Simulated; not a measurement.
# A sum rule for MgTe

MgTe (space group F4̄3m, No. 216), a = 6.464 Å. The response was computed with LDA, from independent transitions between the bands, on a mesh of 8 × 8 × 8 k-points, with Gaussian lines of 0.17 eV full width.

By the Kramers–Kronig relation, ε₂ at all energies fixes ε₁ at zero, which with the ions held still is ε∞.

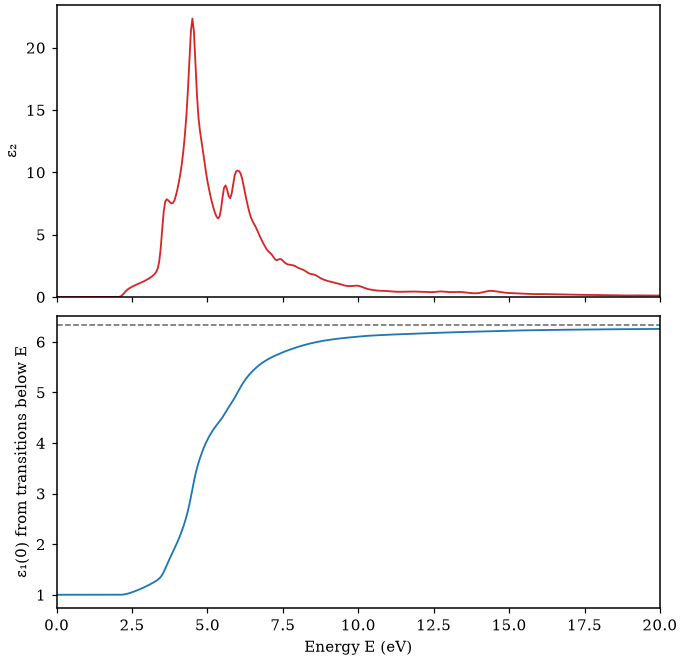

The lower curve adds up the transitions by ε₁(0) = 1 + (2/π) ∫ ε₂(E)/E dE, from zero to the energy on the axis. The dashed line marks where the run's own curve of ε₁ starts, 6.34. Half of what exceeds 1 is reached at 4.7 eV; transitions above 8 eV add 0.44. The integral ends at 6.25, so a small part comes from transitions beyond the plot. Weighted with E instead of 1/E, the same integral counts electrons: up to 20 eV it comes to 8.1 electrons for each MgTe.

Without local fields ε∞ as a rule comes out larger than with them. Excitons are missing, so measured absorption is stronger near its onset. Two errors of the gap work against each other: LDA as a rule makes it too small, and leaving out spin–orbit coupling, which is sizeable for Te, as a rule makes it too large. MgTe normally takes another structure (P6₃mc).

Cost of the run (SCF and optical response, LDA, MgTe, 2 atoms, k-mesh 6×6×6, cutoff 420 eV, dense mesh 8×8×8): 8.7 s of wall time on 4 threads of Intel Xeon Platinum 8259CL at 2.50GHz (Skylake/Cascade Lake), shared host.
